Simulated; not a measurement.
Geometry relaxation, with input and output: H₂O

The run: geometry relaxation of H₂O. Method and program: RKS PBE0-D4/def2-TZVP.

Figures and captions count atoms from 1; the log counts them from 0 in places.

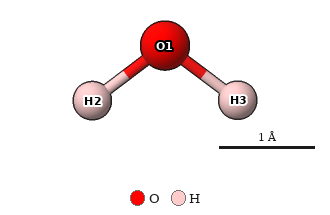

Figure 1. The structure as given in the input (ball-and-stick view, seen on its broad side; atoms are numbered from 1 in the order of the input).

**The input**
```yaml
crystal:
  periodic: [false, false, false]
  atoms:
    - {symbol: O, position_ang: [0.526105, -0.418842, -1.976691]}
    - {symbol: H, position_ang: [0.847758, 0.298827, -2.528005]}
    - {symbol: H, position_ang: [-0.083754, -0.915565, -2.527852]}
basis:
  gaussian: {orbitals: def2-TZVP}
hamiltonian: {xc: pbe0, dispersion: d4}
relax: {f_tol: 0.005, max_steps: 200}
```

Run on 4 threads of Arm Neoverse V1, 23 GiB of memory available, shared host.

Command:
```bash
dft run in.yaml --threads 4 --pin off --events-out ev --progress --plain --max-ram 9574MiB
```

**The program's output**
```
Functional definition: PBE0
  name "PBE0"
  cite "Adamo & Barone, J. Chem. Phys. 110, 6158 (1999) doi:10.1063/1.478522"
  cite "Perdew, Burke & Ernzerhof, Phys. Rev. Lett. 77, 3865 (1996) doi:10.1103/PhysRevLett.77.3865"
  parent pbe
  parameter a = 0.25
  parameter kappa = 0.804
  parameter beta = 0.06672455060314922
  exchange = (1 - a)*pbe_x(kappa = kappa, mu = beta*pi^2/3) + a*exact_x
  correlation = pbe_c(beta = beta)
239 factors; their error is unknown
mean field evaluation 1: about -2074.4194 eV, gradient 5.0e1 eV
mean field evaluation 2: about -2069.6180 eV, gradient 7.2e1 eV
mean field evaluation 4: about -2078.3291 eV, gradient 1.6e-1 eV
mean field evaluation 8: about -2078.3327 eV, gradient 2.6e-1 eV
mean field -2078.33278336 eV, -76.3773210438 hartree, gradient 1.2e-5 eV, S^2 0.000000; 0 other end points of the search recorded, 0 dependent functions left out
the calculation of the forces begins
reference -2078.33279736 eV, -76.3773215583 hartree; 5, 5 occupied and 38, 38 virtual orbitals, 239 factors
relax step   1: F+E_penalty+E_count = -2078.33703836 eV  Δ(F+E_penalty+E_count) = +0.000e0 eV  max|allowed force component| = 6.239e-2 eV/Å  Δτ_max = 0.0000 Å  (22 SCF iters, accepted)
these checks for a lower state are left out or cut short: starts, cluster_reference, orbital_swaps, neighbouring_geometries, increment
239 factors; their error is unknown
mean field evaluation 16: about -2078.3293 eV, gradient 2.9e-1 eV
mean field -2078.33301189 eV, -76.3773294423 hartree, gradient 1.2e-5 eV, S^2 0.000000; 0 other end points of the search recorded, 0 dependent functions left out
the calculation of the forces begins
reference -2078.33302588 eV, -76.3773299564 hartree; 5, 5 occupied and 38, 38 virtual orbitals, 239 factors
relax step   2: F+E_penalty+E_count = -2078.33726571 eV  Δ(F+E_penalty+E_count) = -2.274e-4 eV  max|allowed force component| = 2.952e-2 eV/Å  Δτ_max = 0.0021 Å  (27 SCF iters, accepted)
these checks for a lower state are left out or cut short: starts, cluster_reference, orbital_swaps, neighbouring_geometries, increment
239 factors; their error is unknown
mean field -2078.33307575 eV, -76.3773317892 hartree, gradient 1.2e-5 eV, S^2 0.000000; 0 other end points of the search recorded, 0 dependent functions left out
the calculation of the forces begins
reference -2078.33308975 eV, -76.3773323037 hartree; 5, 5 occupied and 38, 38 virtual orbitals, 239 factors
relax step   3: F+E_penalty+E_count = -2078.33733093 eV  Δ(F+E_penalty+E_count) = -6.521e-5 eV  max|allowed force component| = 1.105e-2 eV/Å  Δτ_max = 0.0016 Å  (27 SCF iters, accepted)
these checks for a lower state are left out or cut short: starts, cluster_reference, orbital_swaps, neighbouring_geometries, increment
239 factors; their error is unknown
mean field evaluation 32: about -2078.3294 eV, gradient 2.5e-1 eV
mean field -2078.33307681 eV, -76.3773318281 hartree, gradient 1.2e-5 eV, S^2 0.000000; 0 other end points of the search recorded, 0 dependent functions left out
the calculation of the forces begins
reference -2078.33309082 eV, -76.3773323427 hartree; 5, 5 occupied and 38, 38 virtual orbitals, 239 factors
relax step   4: F+E_penalty+E_count = -2078.33733263 eV  Δ(F+E_penalty+E_count) = -1.705e-6 eV  max|allowed force component| = 2.706e-5 eV/Å  Δτ_max = 0.0002 Å  (27 SCF iters, accepted)
```

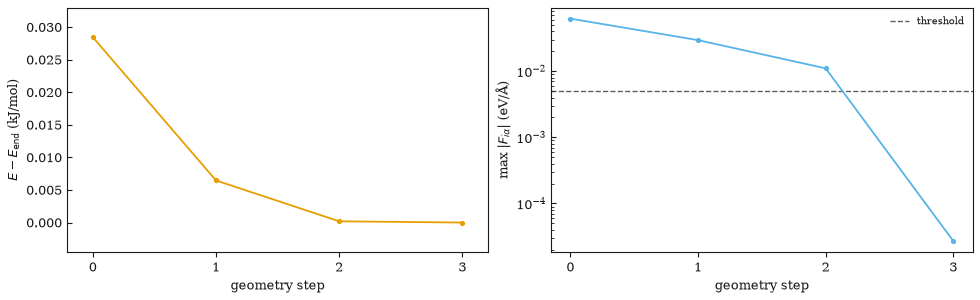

Figure 2. Progress of the relaxation, step by step (the first geometry is step 0 here and step 1 in the log). No atom moves by more than 0.005 Å after the best rigid fit. Over 3 geometry steps the energy falls by 0.03 kJ/mol. The largest force component goes from 0.062 to under 0.0001 eV/Å.

```
239 factors; their error is unknown
mean field -2078.33307681 eV, -76.3773318281 hartree, gradient 1.2e-5 eV, S^2 0.000000; 1 other end points of the search recorded, 0 dependent functions left out
the calculation of the forces begins
reference -2078.33309082 eV, -76.3773323427 hartree; 5, 5 occupied and 38, 38 virtual orbitals, 239 factors
Total energy: -2078.33734664 eV, -76.3774887413 hartree
Atom 0 at     0.526673    -0.419274    -1.974524 Å, force     0.000008    -0.000005     0.000027 eV/Å
Atom 1 at     0.845226     0.296112    -2.529087 Å, force     0.000007     0.000016    -0.000013 eV/Å
Atom 2 at    -0.081790    -0.912418    -2.528937 Å, force    -0.000015    -0.000011    -0.000014 eV/Å
Dipole moment:    -0.106898     0.081947    -0.408910 e Å
```

**Trajectory as extended XYZ (Å, eV, eV/Å), 4 frames, from step=1 to step=4**
```
3
Properties=species:S:1:pos:R:3:forces:R:3 step=1 energy=-2078.33704
O     0.5261   -0.4188   -1.9767    0.0009  -0.0002   0.0025
H     0.8478    0.2988   -2.5280   -0.0482  -0.0622  -0.0011
H    -0.0838   -0.9156   -2.5279    0.0473   0.0624  -0.0014
3
Properties=species:S:1:pos:R:3:forces:R:3 step=2 energy=-2078.33727
O     0.5263   -0.4190   -1.9759    0.0078  -0.0059   0.0295
H     0.8464    0.2973   -2.5284   -0.0164  -0.0134  -0.0147
H    -0.0826   -0.9138   -2.5282    0.0086   0.0193  -0.0148
3
Properties=species:S:1:pos:R:3:forces:R:3 step=3 energy=-2078.33733
O     0.5266   -0.4192   -1.9747    0.0029  -0.0022   0.0111
H     0.8453    0.2962   -2.5290    0.0006   0.0038  -0.0055
H    -0.0818   -0.9125   -2.5288   -0.0035  -0.0015  -0.0055
3
Properties=species:S:1:pos:R:3:forces:R:3 step=4 energy=-2078.33733
O     0.5267   -0.4193   -1.9745    0.0000   0.0000   0.0000
H     0.8452    0.2961   -2.5291    0.0000   0.0000   0.0000
H    -0.0818   -0.9124   -2.5289    0.0000   0.0000   0.0000
```

**Summary**

| quantity | value |
| --- | --- |
| outcome | converged |
| total energy | −2078.3373 eV |
| mean-field energy | −2078.3331 eV |
| dispersion energy | −0.0043 eV |
| SCF solution under orbital rotations | stable |
| largest force (length of the vector) at the end | under 0.001 eV/Å |
| dipole moment | 2.07 D |
| wall time | 0.7 s (CPU time 1.9 s) |
| peak memory | 0.43 GiB |
